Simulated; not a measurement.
# C₇H₁₇P: one molecule under many settings

How do the results and run time of C₇H₁₇P respond when the settings are drawn wide?

Computed with an electronic-structure code, Gaussian basis. Level: the settings change from run to run.

## 1. The geometry

An earlier PBE0-D4 in a triple-zeta def2 set relaxation fixed the geometry.

SMILES `CCP(CC)C(C)C`, 25 atoms, charge 0, spin multiplicity 1.

Atoms are counted from 1 here; the program's logs count them from 0.

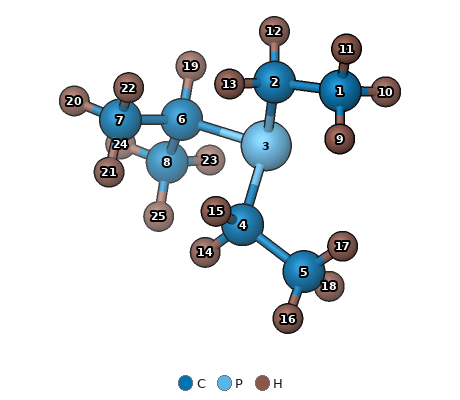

The structure; colours as in the key; atoms are numbered from 1 in the order of the file.

## 2. B97/def2-SVP

Options: charge +1, multiplicity 2, restricted open-shell orbitals, atoms shaken by 0.03 Å.

in.yaml reads:

```yaml
crystal:
  periodic: [false, false, false]
  atoms:
    - {symbol: C, position_ang: [1.398179, 2.470501, 0.764620]}
    - {symbol: C, position_ang: [1.062186, 0.955852, 1.103931]}
    - {symbol: P, position_ang: [-0.575196, 0.415490, 0.434741]}
    - {symbol: C, position_ang: [-0.185847, 0.258371, -1.437685]}
    - {symbol: C, position_ang: [-0.564491, 1.510771, -2.206265]}
    - {symbol: C, position_ang: [-0.557702, -1.326285, 0.973399]}
    - {symbol: C, position_ang: [0.499818, -2.210397, 0.521012]}
    - {symbol: C, position_ang: [-1.892146, -2.004651, 0.598914]}
    - {symbol: H, position_ang: [1.631182, 2.590611, -0.296238]}
    - {symbol: H, position_ang: [0.618437, 3.132622, 1.114594]}
    - {symbol: H, position_ang: [2.301146, 2.784872, 1.295675]}
    - {symbol: H, position_ang: [1.035065, 0.845620, 2.219104]}
    - {symbol: H, position_ang: [1.860443, 0.334583, 0.726882]}
    - {symbol: H, position_ang: [-0.756728, -0.595860, -1.785786]}
    - {symbol: H, position_ang: [0.901239, 0.065860, -1.525880]}
    - {symbol: H, position_ang: [-0.336843, 1.381955, -3.265284]}
    - {symbol: H, position_ang: [-0.012022, 2.366557, -1.887927]}
    - {symbol: H, position_ang: [-1.703380, 1.707338, -2.070287]}
    - {symbol: H, position_ang: [-0.547593, -1.258936, 2.059476]}
    - {symbol: H, position_ang: [0.439240, -3.166246, 0.919014]}
    - {symbol: H, position_ang: [0.542973, -2.293188, -0.572616]}
    - {symbol: H, position_ang: [1.535879, -1.750192, 0.834220]}
    - {symbol: H, position_ang: [-2.825154, -1.312620, 0.936308]}
    - {symbol: H, position_ang: [-2.044152, -2.922422, 0.993170]}
    - {symbol: H, position_ang: [-2.139254, -1.971550, -0.483639]}
basis:
  gaussian: {orbitals: def2-SVP}
total_charge: 1
magnetization: {spin_polarized: false, initial_magnetization: 1}
hamiltonian: {xc: {name: B97}}
```

Started as:

```sh
> dft run in.yaml --threads 4 --pin off --events-out ev --progress --plain --max-ram 46080MiB --backend cpu
```

Standard output:

```text
Functional definition: B97
  name "B97"
  cite "Becke, J. Chem. Phys. 107, 8554 (1997) doi:10.1063/1.475007"
  parameter cx = 0.1943
  parameter cx0 = 0.8094
  parameter cx1 = 0.5073
  parameter cx2 = 0.7481
  parameter css0 = 0.1737
  parameter css1 = 2.3487
  parameter css2 = -2.4868
  parameter cos0 = 0.9454
  parameter cos1 = 0.7471
  parameter cos2 = -4.5961
  exchange = spin_sum(e_x_unif_s*poly(b97_u_x, cx0, cx1, cx2)) + cx*exact_x
  correlation = spin_sum(e_c_pw_same_spin*poly(b97_u_same, css0, css1, css2))
      + integral(e_c_pw_opposite_spin*poly(b97_u_opposite, cos0, cos1, cos2))
2304 factors; their error is unknown
mean field evaluation 1: about -16779.9972 eV, gradient 9.7e1 eV
mean field evaluation 2: about -16747.9386 eV, gradient 1.4e2 eV
mean field evaluation 4: about -16804.5086 eV, gradient 6.7e0 eV
mean field evaluation 8: about -16804.6273 eV, gradient 2.4e-1 eV
mean field evaluation 16: about -16804.6391 eV, gradient 4.3e-4 eV
mean field evaluation 32: about -16802.2477 eV, gradient 1.1e1 eV
mean field -16804.63906209 eV, -617.5590949385 hartree, gradient 2.9e-5 eV, S^2 0.750000; 2 other end points of the search recorded, 0 dependent functions left out
reference -16804.63909261 eV, -617.5590960598 hartree; 37, 36 occupied and 164, 165 virtual orbitals, 2304 factors
Total energy: -16804.63909261 eV, -617.5590960598 hartree
```

It took 18 s on 4 threads of AMD EPYC 7R13, shared host; peak memory 1.3 GiB.

## 3. PBE0-DH/def2-SVPD

This run has high accuracy.

in.yaml reads:

```yaml
crystal:
  periodic: [false, false, false]
  atoms:
    - {symbol: C, position_ang: [1.425812, 2.438223, 0.787546]}
    - {symbol: C, position_ang: [1.082204, 0.988987, 1.099177]}
    - {symbol: P, position_ang: [-0.551909, 0.464819, 0.412541]}
    - {symbol: C, position_ang: [-0.161415, 0.283059, -1.390408]}
    - {symbol: C, position_ang: [-0.547006, 1.507353, -2.209347]}
    - {symbol: C, position_ang: [-0.598658, -1.313527, 0.969643]}
    - {symbol: C, position_ang: [0.547546, -2.199751, 0.505570]}
    - {symbol: C, position_ang: [-1.946353, -1.921179, 0.599772]}
    - {symbol: H, position_ang: [1.599028, 2.587177, -0.280473]}
    - {symbol: H, position_ang: [0.618908, 3.110645, 1.088806]}
    - {symbol: H, position_ang: [2.335074, 2.746618, 1.309699]}
    - {symbol: H, position_ang: [1.010390, 0.850680, 2.183556]}
    - {symbol: H, position_ang: [1.880433, 0.328615, 0.745163]}
    - {symbol: H, position_ang: [-0.728594, -0.582155, -1.748650]}
    - {symbol: H, position_ang: [0.897666, 0.039740, -1.526437]}
    - {symbol: H, position_ang: [-0.339176, 1.352234, -3.271506]}
    - {symbol: H, position_ang: [-0.000257, 2.397751, -1.892494]}
    - {symbol: H, position_ang: [-1.611263, 1.727585, -2.100916]}
    - {symbol: H, position_ang: [-0.556229, -1.232371, 2.063627]}
    - {symbol: H, position_ang: [0.452538, -3.202172, 0.935164]}
    - {symbol: H, position_ang: [0.545690, -2.312825, -0.581701]}
    - {symbol: H, position_ang: [1.522810, -1.808728, 0.800836]}
    - {symbol: H, position_ang: [-2.774802, -1.315464, 0.972801]}
    - {symbol: H, position_ang: [-2.043279, -2.929338, 1.013475]}
    - {symbol: H, position_ang: [-2.059147, -2.005936, -0.485466]}
basis:
  gaussian: {orbitals: def2-SVPD}
hamiltonian: {xc: {name: PBE0-DH}}
accuracy: high
output: {forces: true}
```

Started as:

```sh
> dft run in.yaml --threads 4 --pin off --events-out ev --progress --plain --max-ram 46080MiB --backend cuda --devices 0, --max-vram 37GiB
```

Standard output, shortened:

```text
Functional definition: PBE0-DH
  name "PBE0-DH"
  cite "Brémond & Adamo, J. Chem. Phys. 135, 024106 (2011) doi:10.1063/1.3604569"
  cite "Perdew, Burke & Ernzerhof, Phys. Rev. Lett. 77, 3865 (1996) doi:10.1103/PhysRevLett.77.3865"
[...]
6060 factors; integrals over basis functions are off by at most 1.1e-8 eV
[...]
mean field -16799.53724219 eV, -617.3716065153 hartree, gradient 2.6e-8 eV, S^2 0.000000; 0 other end points of the search recorded, 0 dependent functions left out
12 core orbitals not correlated: weight in the atoms' cores, before any rotation towards them, 1.000 or more for the frozen orbitals, at most 0.000 for the correlated occupied ones
reference -16799.53724519 eV, -617.3716066253 hartree; 25, 25 occupied and 263, 263 virtual orbitals, 6060 factors
second order -40.51488877 eV of doubles, -0.00000000 eV of singles
[...]
Atom 15 at    -0.339176     1.352234    -3.271506 Å, force     0.022500    -0.018708    -0.097578 eV/Å
Atom 16 at    -0.000257     2.397751    -1.892494 Å, force     0.056940     0.084191     0.031213 eV/Å
Atom 17 at    -1.611263     1.727585    -2.100916 Å, force    -0.106247     0.015110     0.009978 eV/Å
Atom 18 at    -0.556229    -1.232371     2.063627 Å, force    -0.000857    -0.001530     0.110314 eV/Å
Atom 19 at     0.452538    -3.202172     0.935164 Å, force    -0.009188    -0.082670     0.041348 eV/Å
Atom 20 at     0.545690    -2.312825    -0.581701 Å, force    -0.004924    -0.015161    -0.112498 eV/Å
Atom 21 at     1.522810    -1.808728     0.800836 Å, force     0.100574     0.041214     0.033384 eV/Å
Atom 22 at    -2.774802    -1.315464     0.972801 Å, force    -0.085101     0.058956     0.044463 eV/Å
Atom 23 at    -2.043279    -2.929338     1.013475 Å, force    -0.008278    -0.090759     0.038296 eV/Å
Atom 24 at    -2.059147    -2.005936    -0.485466 Å, force    -0.007648    -0.008387    -0.107985 eV/Å
Dipole moment:     0.224354    -0.173065    -0.038529 e Å
```

It took 11 s on 1 × H100 (card shared with other runs) with 4 threads of AMD EPYC 7R13, shared host; peak host memory 4 GiB.

Largest force 0.148 eV/Å, dipole 1.37 D.

## 4. B97M-V/6-31G

This run has charge +1, multiplicity 2.

in.yaml, as its differences from that of step 3:

```diff
@@ -29,5 +29,5 @@
 basis:
-  gaussian: {orbitals: def2-SVPD}
-hamiltonian: {xc: {name: PBE0-DH}}
-accuracy: high
-output: {forces: true}
+  gaussian: {orbitals: 6-31G}
+total_charge: 1
+magnetization: {spin_polarized: true, initial_magnetization: 1}
+hamiltonian: {xc: {name: B97M-V}}
```

Started as:

```sh
> dft run in.yaml --threads 4 --pin off --events-out ev --progress --plain --max-ram 46080MiB --backend cpu
```

Standard output, shortened:

```text
Functional definition: B97M-V
  name "B97M-V"
  cite "Mardirossian & Head-Gordon, J. Chem. Phys. 142, 074111 (2015) doi:10.1063/1.4907719"
  cite "Becke, J. Chem. Phys. 107, 8554 (1997) doi:10.1063/1.475007"
  cite "Vydrov & Van Voorhis, J. Chem. Phys. 133, 244103 (2010) doi:10.1063/1.3521275"
  # Of w^i u^j: cxij and so on, Table III.
[...]
  gx(w, u) = cx00 + cx01*u + cx02*u^2 + (cx10 + cx11*u)*w
  gss(w, u) = css00 + css02*u^2 + css10*w + (css32*w^3 + css42*w^4)*u^2
  gos(w, u) = cos00 + cos01*u + cos03*u^3 + cos10*w + cos32*w^3*u^2
[...]
      + integral(e_c_pw_mod_opposite_spin*gos(b97_w_opposite, b97_u_opposite)) + vv10(b, c)
1573 factors; integrals over basis functions are off by at most 1.8e-4 eV
[...]
mean field -16812.42577190 eV, -617.8452512457 hartree, gradient 5.9e-5 eV, S^2 0.752018; 2 other end points of the search recorded, 0 dependent functions left out
reference -16812.42582542 eV, -617.8452532125 hartree; 37, 36 occupied and 73, 74 virtual orbitals, 1573 factors
Total energy: -16812.42582542 eV, -617.8452532125 hartree
```

Wall time 11 s (4 threads of AMD EPYC 7R13, shared host); peak memory 0.61 GiB.

⟨S²⟩ 0.752.

## 5. wB97/def2-TZVP

This run has multiplicity 3, a point charge of 0.50 e beside it, relativity set to none.

in.yaml, as its differences from that of step 4:

```diff
@@ -29,5 +29,5 @@
 basis:
-  gaussian: {orbitals: 6-31G}
-total_charge: 1
-magnetization: {spin_polarized: true, initial_magnetization: 1}
-hamiltonian: {xc: {name: B97M-V}}
+  gaussian: {orbitals: def2-TZVP, point_charges: [{charge: 0.50, position_ang: [5.484, -0.227, -0.675]}]}
+magnetization: {spin_polarized: true, initial_magnetization: 2}
+hamiltonian: {xc: {name: wB97}, pseudopotentials: {relativity: none}}
+output: {forces: true}
```

Started as:

```sh
> dft run in.yaml --threads 4 --pin off --events-out ev --progress --plain --max-ram 46080MiB --backend cuda --devices 0, --max-vram 37GiB
```

Standard output, shortened:

```text
Functional definition: wB97
  name "wB97"
  cite "Chai & Head-Gordon, J. Chem. Phys. 128, 084106 (2008) doi:10.1063/1.2834918"
  cite "Becke, J. Chem. Phys. 107, 8554 (1997) doi:10.1063/1.475007"
[...]
  # The coefficients of nought are those of the uniform gas.
[...]
      + integral(e_c_pw_opposite_spin*poly(b97_u_opposite, 1, cos1, cos2, cos3, cos4))
2278 factors; their error is unknown
798 factors; integrals over basis functions are off by at most 1.2e-5 eV
[...]
mean field -16821.89144879 eV, -618.1931084556 hartree, gradient 8.7e-6 eV, S^2 2.005440; 2 other end points of the search recorded, 0 dependent functions left out
[...]
reference -16821.89143567 eV, -618.1931079733 hartree; 38, 36 occupied and 318, 320 virtual orbitals, 2278 factors
Total energy: -16821.89143567 eV, -618.1931079733 hartree
[...]
Atom 15 at    -0.339176     1.352234    -3.271506 Å, force    -0.062041    -0.050218    -0.053656 eV/Å
Atom 16 at    -0.000257     2.397751    -1.892494 Å, force     0.020465    -0.025536     0.029330 eV/Å
Atom 17 at    -1.611263     1.727585    -2.100916 Å, force    -0.012256    -0.043555    -0.018687 eV/Å
Atom 18 at    -0.556229    -1.232371     2.063627 Å, force     0.027595    -0.169611     0.104339 eV/Å
Atom 19 at     0.452538    -3.202172     0.935164 Å, force    -0.033055     0.000663     0.016883 eV/Å
Atom 20 at     0.545690    -2.312825    -0.581701 Å, force    -0.014404    -0.009183    -0.057252 eV/Å
Atom 21 at     1.522810    -1.808728     0.800836 Å, force     0.054540     0.002683     0.043112 eV/Å
Atom 22 at    -2.774802    -1.315464     0.972801 Å, force     0.014111    -0.019400    -0.032335 eV/Å
Atom 23 at    -2.043279    -2.929338     1.013475 Å, force     0.038555    -0.022797     0.040916 eV/Å
Atom 24 at    -2.059147    -2.005936    -0.485466 Å, force    -0.009074     0.058187    -0.036439 eV/Å
Dipole moment:    -0.078664    -0.180004     0.000787 e Å
```

Run time: 11 s. Hardware: 1 × H100 (card shared with other runs) with 4 threads of AMD EPYC 7R13, shared host; peak host memory 1.3 GiB.

Largest force 2.832 eV/Å, dipole 0.94 D, ⟨S²⟩ 2.005.

## 6. r2SCANh/6-31G

Set apart from the defaults: charge +1, multiplicity 2, D3(BJ) with three-body dispersion.

in.yaml, as its differences from that of step 5:

```diff
@@ -29,5 +29,5 @@
 basis:
-  gaussian: {orbitals: def2-TZVP, point_charges: [{charge: 0.50, position_ang: [5.484, -0.227, -0.675]}]}
-magnetization: {spin_polarized: true, initial_magnetization: 2}
-hamiltonian: {xc: {name: wB97}, pseudopotentials: {relativity: none}}
-output: {forces: true}
+  gaussian: {orbitals: 6-31G}
+total_charge: 1
+magnetization: {spin_polarized: true, initial_magnetization: 1}
+hamiltonian: {xc: {name: r2SCANh}, dispersion: d3bjatm}
```

Started as:

```sh
> dft run in.yaml --threads 4 --pin off --events-out ev --progress --plain --max-ram 46080MiB --backend cpu
```

Standard output, shortened:

```text
Functional definition: r2SCANh
  name "r2SCANh"
  cite "Bursch, Neugebauer, Ehlert & Grimme, J. Chem. Phys. 156, 134105 (2022) doi:10.1063/5.0086040"
  cite "Furness, Kaplan, Ning, Perdew & Sun, J. Phys. Chem. Lett. 11, 8208 (2020) doi:10.1021/acs.jpclett.0c02405"
  cite "Furness, Kaplan, Ning, Perdew & Sun, J. Phys. Chem. Lett. 11, 9248 (2020) doi:10.1021/acs.jpclett.0c03077"
  parent r2scan
[...]
1573 factors; integrals over basis functions are off by at most 1.8e-4 eV
[...]
mean field -16808.70339334 eV, -617.7084563570 hartree, gradient 3.9e-5 eV, S^2 0.752341; 0 other end points of the search recorded, 0 dependent functions left out
reference -16808.70340307 eV, -617.7084567146 hartree; 37, 36 occupied and 73, 74 virtual orbitals, 1573 factors
Total energy: -16808.92303732 eV, -617.7165281243 hartree
```

Run time: 5.5 s. Hardware: 4 threads of AMD EPYC 7R13, shared host; peak memory 0.65 GiB.

⟨S²⟩ 0.752.

[end of part 1 of 2]
